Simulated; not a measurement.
**H2ClO (doublet): correlated methods under varied settings at distance Cl1–H2 along a hydrogen transfer = 1.358 Å**

Aim: run H2ClO (doublet) at one geometry under a spread of methods, basis sets, frozen cores, active spaces and options, and see what each costs and gives.

Program: an electronic-structure code, Gaussian basis. Level of theory: the settings change from run to run. These are calculated values, not measurements.

### Step 1. What is computed

The geometry derives from fragments relaxed apart (PBE0/def2-TZVP) and kept rigid, so it is no stationary point. A hydrogen atom is moved between rigid fragments.

4 atoms, charge 0, spin multiplicity 2.

Atoms are counted from 1 here; the program's logs count them from 0.

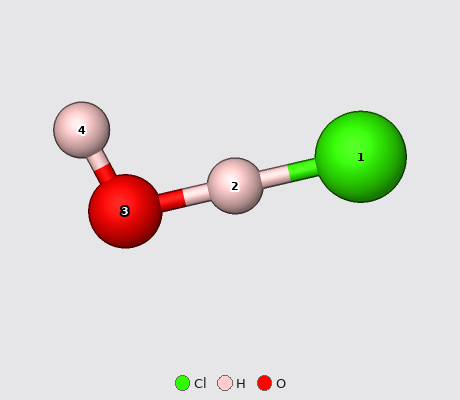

The geometry (chlorine green, hydrogen pink, oxygen red); atoms are numbered from 1 in the order of the file.

### Step 2. CASSCF(1,6)/6-31G

Contents of in.yaml:

```yaml
crystal:
  periodic: [false, false, false]
  atoms:
    - {symbol: Cl, position_ang: [-0.840187, 0.017719, 0.000000]}
    - {symbol: H, position_ang: [0.517813, 0.017719, 0.000000]}
    - {symbol: O, position_ang: [1.705813, 0.017719, 0.000000]}
    - {symbol: H, position_ang: [1.957672, -0.922231, 0.000000]}
basis:
  gaussian: {orbitals: 6-31G}
magnetization: {spin_polarized: false, initial_magnetization: 1}
correlation: {active_space: {window: {electrons: 1, orbitals: 6}}}
output: {forces: true}
```

The run is started by

```console
$ dft run in.yaml --threads 1 --pin off --events-out ev --progress --plain --max-ram 2393MiB
```

Standard output:

```text
Functional definition: HF
  name "HF"
  cite "Fock, Z. Phys. 61, 126 (1930) doi:10.1007/BF01340294"
  parent pbe
  exchange = exact_x
  correlation = 0
279 factors; integrals over basis functions are off by at most 3.1e-4 eV
mean field evaluation 1: about -14566.3964 eV, gradient 2.1e1 eV
mean field evaluation 2: about -14566.3988 eV, gradient 2.1e1 eV
mean field evaluation 4: about -14567.6931 eV, gradient 2.2e0 eV
mean field evaluation 8: about -14567.8836 eV, gradient 2.2e-1 eV
mean field evaluation 16: about -14562.1279 eV, gradient 4.1e1 eV
mean field evaluation 32: about -14566.4163 eV, gradient 1.0e-6 eV
mean field evaluation 64: about -14566.4528 eV, gradient 1.1e0 eV
mean field evaluation 96: about -14567.7545 eV, gradient 9.4e0 eV
mean field -14567.96126024 eV, -535.3627017950 hartree, gradient 2.9e-6 eV, S^2 0.750000; 9 other end points of the search recorded, 0 dependent functions left out
reference -14567.96126024 eV, -535.3627017950 hartree; 14, 13 occupied and 12, 13 virtual orbitals, 279 factors
state -14567.96126024 eV, -535.3627017950 hartree
the calculation of the forces begins
Total energy: -14567.96126024 eV, -535.3627017950 hartree
Atom 0 at    -0.840187     0.017719     0.000000 Å, force    -2.932584    -0.099927    -0.000000 eV/Å
Atom 1 at     0.517813     0.017719     0.000000 Å, force    -1.695393     0.696806     0.000000 eV/Å
Atom 2 at     1.705813     0.017719     0.000000 Å, force     4.066028    -0.776303    -0.000000 eV/Å
Atom 3 at     1.957672    -0.922231     0.000000 Å, force     0.561949     0.179424    -0.000000 eV/Å
Dipole moment:     1.091106    -0.475906     0.000000 e Å
```

It took 1.6 s on 1 thread of Arm Neoverse V2, shared host.

From the report: 6 determinants; active occupations 1.00, 0.00, 0.00, 0.00, 0.00, 0.00. With so small a space the active step adds no correlation: the energy is the mean field's.

### Step 3. MP2 on UHF/6-31G

in.yaml: that of step 2 with these lines changed.

```diff
@@ -9,4 +9,3 @@
   gaussian: {orbitals: 6-31G}
-magnetization: {spin_polarized: false, initial_magnetization: 1}
-correlation: {active_space: {window: {electrons: 1, orbitals: 6}}}
-output: {forces: true}
+magnetization: {spin_polarized: true, initial_magnetization: 1}
+correlation: {method: mp2, electrons: outside_noble_gas}
```

Same command.

Standard output, cut to the lines that bear on the results:

```text
Functional definition: HF
  name "HF"
  cite "Fock, Z. Phys. 61, 126 (1930) doi:10.1007/BF01340294"
  parent pbe
[...]
279 factors; integrals over basis functions are off by at most 3.1e-4 eV
[...]
mean field -14568.11299876 eV, -535.3682780829 hartree, gradient 8.6e-6 eV, S^2 0.781207; 10 other end points of the search recorded, 0 dependent functions left out
6 core orbitals not correlated: weight in the atoms' cores, before any rotation towards them, 1.000 or more for the frozen orbitals, at most 0.000 for the correlated occupied ones
reference -14568.11299876 eV, -535.3682780829 hartree; 8, 7 occupied and 12, 13 virtual orbitals, 279 factors
second order -4.12357948 eV of doubles, -0.00000000 eV of singles
Total energy: -14572.23657824 eV, -535.5198168337 hartree
```

Run time: 0.45 s. Hardware: 1 thread of Arm Neoverse V2, shared host.

From the report: ⟨S²⟩ of the determinant 0.781 (pure doublet: 0.75).

### Step 4. CASSCF(1,9)/def2-SVP

in.yaml: that of step 3 with these lines changed.

```diff
@@ -8,4 +8,4 @@
 basis:
-  gaussian: {orbitals: 6-31G}
-magnetization: {spin_polarized: true, initial_magnetization: 1}
-correlation: {method: mp2, electrons: outside_noble_gas}
+  gaussian: {orbitals: def2-SVP}
+magnetization: {spin_polarized: false, initial_magnetization: 1}
+correlation: {active_space: {window: {electrons: 1, orbitals: 9}, states: [{multiplicity: 2, weights: [0.5, 1, 1]}], root: 0}}
```

Launched as before.

Standard output, cut to the lines that bear on the results:

```text
Functional definition: HF
  name "HF"
  cite "Fock, Z. Phys. 61, 126 (1930) doi:10.1007/BF01340294"
  parent pbe
[...]
673 factors; integrals over basis functions are off by at most 2.2e-7 eV
[...]
mean field -14564.06087235 eV, -535.2193651839 hartree, gradient 1.4e-6 eV, S^2 0.750000; 12 other end points of the search recorded, 0 dependent functions left out
reference -14564.06087235 eV, -535.2193651839 hartree; 14, 13 occupied and 28, 29 virtual orbitals, 673 factors
state -14563.36724184 eV, -535.1938747328 hartree
state -14553.28361456 eV, -534.8233082650 hartree
state -14547.76066387 eV, -534.6203435710 hartree
Total energy: -14563.36724184 eV, -535.1938747328 hartree
```

It took 3.2 s on 1 thread of Arm Neoverse V2, shared host.

From the report: 9 determinants; active occupations (of the averaged states) 0.40, 0.40, 0.20, 0.00, 0.00, 0.00, 0.00, 0.00, 0.00.

### Step 5. MP2 on ROHF/6-31G*

in.yaml: that of step 4 with these lines changed.

```diff
@@ -8,4 +8,4 @@
 basis:
-  gaussian: {orbitals: def2-SVP}
+  gaussian: {orbitals: "6-31G*", fitting: {mean_field: def2-universal-jkfit}}
 magnetization: {spin_polarized: false, initial_magnetization: 1}
-correlation: {active_space: {window: {electrons: 1, orbitals: 9}, states: [{multiplicity: 2, weights: [0.5, 1, 1]}], root: 0}}
+correlation: {method: mp2, electrons: valence}
```

The command is unchanged.

Standard output, cut to the lines that bear on the results:

```text
Functional definition: HF
  name "HF"
  cite "Fock, Z. Phys. 61, 126 (1930) doi:10.1007/BF01340294"
  parent pbe
[...]
241 factors; integrals over basis functions are off by at most 8.2e-2 eV
[...]
mean field -14568.91663118 eV, -535.3978110293 hartree, gradient 9.2e-7 eV, S^2 0.750000; 9 other end points of the search recorded, 0 dependent functions left out
[...]
6 core orbitals not correlated: weight in the atoms' cores, before any rotation towards them, 1.000 or more for the frozen orbitals, at most 0.000 for the correlated occupied ones
reference -14568.91663118 eV, -535.3978110293 hartree; 8, 7 occupied and 24, 25 virtual orbitals, 241 factors
second order -7.63267858 eV of doubles, -0.07713734 eV of singles
Total energy: -14576.62644709 eV, -535.6811415385 hartree
```

It took 1.2 s on 1 thread of Arm Neoverse V2, shared host.

### Step 6. MP2 on UHF/cc-pVDZ

in.yaml: that of step 5 with these lines changed.

```diff
@@ -8,4 +8,4 @@
 basis:
-  gaussian: {orbitals: "6-31G*", fitting: {mean_field: def2-universal-jkfit}}
-magnetization: {spin_polarized: false, initial_magnetization: 1}
+  gaussian: {orbitals: cc-pVDZ, fitting: {mean_field: def2-universal-jkfit}}
+magnetization: {spin_polarized: true, initial_magnetization: 1}
 correlation: {method: mp2, electrons: valence}
```

The command is unchanged.

Standard output, cut to the lines that bear on the results:

```text
Functional definition: HF
  name "HF"
  cite "Fock, Z. Phys. 61, 126 (1930) doi:10.1007/BF01340294"
  parent pbe
[...]
241 factors; integrals over basis functions are off by at most 2.1e-1 eV
[...]
mean field -14570.26756405 eV, -535.4474568967 hartree, gradient 2.3e-6 eV, S^2 0.780551; 10 other end points of the search recorded, 0 dependent functions left out
6 core orbitals not correlated: weight in the atoms' cores, before any rotation towards them, 1.000 or more for the frozen orbitals, at most 0.000 for the correlated occupied ones
reference -14570.26756405 eV, -535.4474568967 hartree; 8, 7 occupied and 28, 29 virtual orbitals, 241 factors
second order -8.64606422 eV of doubles, -0.00000000 eV of singles
Total energy: -14578.91362827 eV, -535.7651938962 hartree
```

It took 0.81 s on 1 thread of Arm Neoverse V2, shared host.

From the report: ⟨S²⟩ of the determinant 0.781 (pure doublet: 0.75).

### Step 7. BCCD/def2-SVP

in.yaml: that of step 6 with these lines changed.

```diff
@@ -8,4 +8,6 @@
 basis:
-  gaussian: {orbitals: cc-pVDZ, fitting: {mean_field: def2-universal-jkfit}}
+  gaussian: {orbitals: def2-SVP, fitting: {mean_field: def2-universal-jkfit}}
 magnetization: {spin_polarized: true, initial_magnetization: 1}
-correlation: {method: mp2, electrons: valence}
+hamiltonian: {xc: {name: r2SCAN}}
+correlation: {method: bccd, electrons: valence, diis_vectors: 1}
+output: {forces: true}
```

The command is unchanged.

Standard output, cut to the lines that bear on the results:

```text
Functional definition: r2SCAN
  name "r2SCAN"
  cite "Furness, Kaplan, Ning, Perdew & Sun, J. Phys. Chem. Lett. 11, 8208 (2020) doi:10.1021/acs.jpclett.0c02405"
  cite "Furness, Kaplan, Ning, Perdew & Sun, J. Phys. Chem. Lett. 11, 9248 (2020) doi:10.1021/acs.jpclett.0c03077"
  parent r2scan
[...]
241 factors; integrals over basis functions are off by at most 1.9e-1 eV
[...]
mean field -14592.40156703 eV, -536.2608665033 hartree, gradient 1.1e-6 eV, S^2 0.755717; 14 other end points of the search recorded, 0 dependent functions left out
6 core orbitals not correlated: weight in the atoms' cores, before any rotation towards them, 1.000 or more for the frozen orbitals, at most 0.000 for the correlated occupied ones
reference -14563.79906367 eV, -535.2097438922 hartree; 8, 7 occupied and 28, 29 virtual orbitals, 241 factors
second order -9.16483729 eV of doubles, -0.24884191 eV of singles
cycle   1  -9.58251134 eV  change   -1.7e-1 eV  update   5.9e-2
[...]
cycle  70  -9.83036371 eV  change    3.4e-9 eV  update   3.9e-8
[...]
Total energy: -14573.62942738 eV, -535.5710030954 hartree
Atom 0 at    -0.840187     0.017719     0.000000 Å, force    -1.789624    -0.234106    -0.000000 eV/Å
Atom 1 at     0.517813     0.017719     0.000000 Å, force     1.075837     0.332451    -0.000000 eV/Å
Atom 2 at     1.705813     0.017719     0.000000 Å, force     0.904290    -0.010920    -0.000000 eV/Å
Atom 3 at     1.957672    -0.922231     0.000000 Å, force    -0.190503    -0.087425    -0.000000 eV/Å
Dipole moment:     0.256778    -0.337241     0.000000 e Å
```

It took 22 s on 1 thread of Arm Neoverse V2, shared host.

From the report: ⟨S²⟩ of the determinant 0.756 (pure doublet: 0.75); correlation -9.8304 eV; largest double amplitude 0.05.

### Step 8. CCSD/STO-3G

Contents of in.yaml:

```yaml
crystal:
  periodic: [false, false, false]
  atoms:
    - {symbol: Cl, position_ang: [-0.840187, 0.017719, 0.000000]}
    - {symbol: H, position_ang: [0.517813, 0.017719, 0.000000]}
    - {symbol: O, position_ang: [1.705813, 0.017719, 0.000000]}
    - {symbol: H, position_ang: [1.957672, -0.922231, 0.000000]}
basis:
  gaussian: {orbitals: STO-3G}
magnetization: {spin_polarized: false, initial_magnetization: 1}
hamiltonian: {xc: {name: r2SCAN}}
correlation: {method: ccsd, electrons: all, diis_vectors: 4}
scf: {lower_state_search: full}
```

The command is unchanged.

Standard output, cut to the lines that bear on the results:

```text
Functional definition: r2SCAN
  name "r2SCAN"
  cite "Furness, Kaplan, Ning, Perdew & Sun, J. Phys. Chem. Lett. 11, 8208 (2020) doi:10.1021/acs.jpclett.0c02405"
  cite "Furness, Kaplan, Ning, Perdew & Sun, J. Phys. Chem. Lett. 11, 9248 (2020) doi:10.1021/acs.jpclett.0c03077"
  parent r2scan
[...]
189 factors; integrals over basis functions are off by at most 3.3e-5 eV
[...]
mean field -14433.45425772 eV, -530.4196606245 hartree, gradient 2.2e-7 eV, S^2 0.750000; 20 other end points of the search recorded, 0 dependent functions left out
[...]
reference -14407.18950513 eV, -529.4544487698 hartree; 14, 13 occupied and 2, 3 virtual orbitals, 189 factors
second order -1.37046927 eV of doubles, -0.45232165 eV of singles
cycle   1  -1.97339655 eV  change   -1.9e-1 eV  update   4.9e-2
[...]
cycle  22  -2.19378279 eV  change    2.2e-6 eV  update   9.7e-6
WARN: these amplitudes may be one of several solutions (largest doubles amplitude 0.05, level shift 0.67 eV)
Total energy: -14409.38328792 eV, -529.5350688001 hartree
```

Run time: 14 s. Hardware: 1 thread of Arm Neoverse V2, shared host.

From the report: correlation -2.1938 eV; T1 0.095; largest double amplitude 0.05. The orbitals are Kohn-Sham ones, so correlation energy and T1 don't compare with those on Hartree-Fock orbitals. The report flags that the cluster equations may have other roots.

### Step 9. CCSD on ROHF/cc-pVDZ

in.yaml: that of step 8 with these lines changed.

```diff
@@ -8,6 +8,5 @@
 basis:
-  gaussian: {orbitals: STO-3G}
+  gaussian: {orbitals: cc-pVDZ}
 magnetization: {spin_polarized: false, initial_magnetization: 1}
-hamiltonian: {xc: {name: r2SCAN}}
-correlation: {method: ccsd, electrons: all, diis_vectors: 4}
-scf: {lower_state_search: full}
+correlation: {method: ccsd, electrons: all}
+accuracy: high
```

The command is unchanged.

Standard output, cut to the lines that bear on the results:

```text
Functional definition: HF
  name "HF"
  cite "Fock, Z. Phys. 61, 126 (1930) doi:10.1007/BF01340294"
  parent pbe
[...]
832 factors; integrals over basis functions are off by at most 3.8e-9 eV
[...]
mean field -14570.15059186 eV, -535.4431582480 hartree, gradient 7.9e-8 eV, S^2 0.750000; 12 other end points of the search recorded, 0 dependent functions left out
[...]
determinant -14570.15059186 eV, -535.4431582480 hartree, with singles and doubles -14579.56205865 eV, -535.7890232735 hartree
determinant -14570.00273611 eV, -535.4377246495 hartree, with singles and doubles -14579.92024062 eV, -535.8021862180 hartree
determinant -14568.41206439 eV, -535.3792685418 hartree, with singles and doubles -14578.22823832 eV, -535.7400062802 hartree
determinant -14568.33045202 eV, -535.3762693428 hartree, with singles and doubles -14578.26913124 eV, -535.7415090675 hartree
determinant -14567.38781599 eV, -535.3416281074 hartree, with singles and doubles -14578.07397180 eV, -535.7343370901 hartree
determinant -14570.15059186 eV, -535.4431582480 hartree, with singles and doubles -14579.57575827 eV, -535.7895267250 hartree
determinant -14570.00273611 eV, -535.4377246495 hartree, with singles and doubles -14579.92379479 eV, -535.8023168314 hartree
[...]
reference -14570.00273611 eV, -535.4377246495 hartree; 14, 13 occupied and 28, 29 virtual orbitals, 832 factors
second order -8.99141117 eV of doubles, -0.13775832 eV of singles
cycle   1  -9.92105794 eV  change    7.4e-7 eV  update   7.4e-6
[...]
cycle  15  -9.92105677 eV  change   8.9e-10 eV  update  6.6e-10
Total energy: -14579.92379288 eV, -535.8023167609 hartree
```

Run time: 14 s. Hardware: 1 thread of Arm Neoverse V2, shared host.

From the report: correlation -9.9211 eV; T1 0.027; largest double amplitude 0.05.

### Step 10. The runs in one table

Where basis and cores are those of an earlier UCCSDT(Q)/cc-pVDZ run (-14579.9496 eV), and the state is the same kind, the miss against it is given. † marks a result that the program doubts.

```csv
level,correlated,functions,energy (eV),from UCCSDT(Q) (meV),time
"CASSCF(1,6)/6-31G",,26,-14567.9613,,1.6 s
MP2 on UHF/6-31G,outside noble gas,26,-14572.2366,,0.45 s
"CASSCF(1,9)/def2-SVP (lowest root of an average)",,42,-14563.3672,,3.2 s
MP2 on ROHF/6-31G*,valence,38,-14576.6264,,1.2 s
MP2 on UHF/cc-pVDZ,valence,42,-14578.9136,1036.0,0.81 s
BCCD/def2-SVP (on r2SCAN orbitals),valence,42,-14573.6294,,22 s
CCSD/STO-3G (on r2SCAN orbitals) †,all,16,-14409.3833,,14 s
CCSD on ROHF/cc-pVDZ,all,42,-14579.9238,,14 s
```

### Step 11. What came out

| quantity | value |
| --- | --- |
| runs | 8 |
| quickest | MP2 on UHF/6-31G, 0.45 s |
| slowest | BCCD/def2-SVP (on r2SCAN orbitals), 22 s |

In words: Total energies in different bases, with other cores or another treatment of relativity can't be set against each other. BCCD/def2-SVP (on r2SCAN orbitals) took 48 times as long as MP2 on UHF/6-31G; the jobs differ in more than the method.
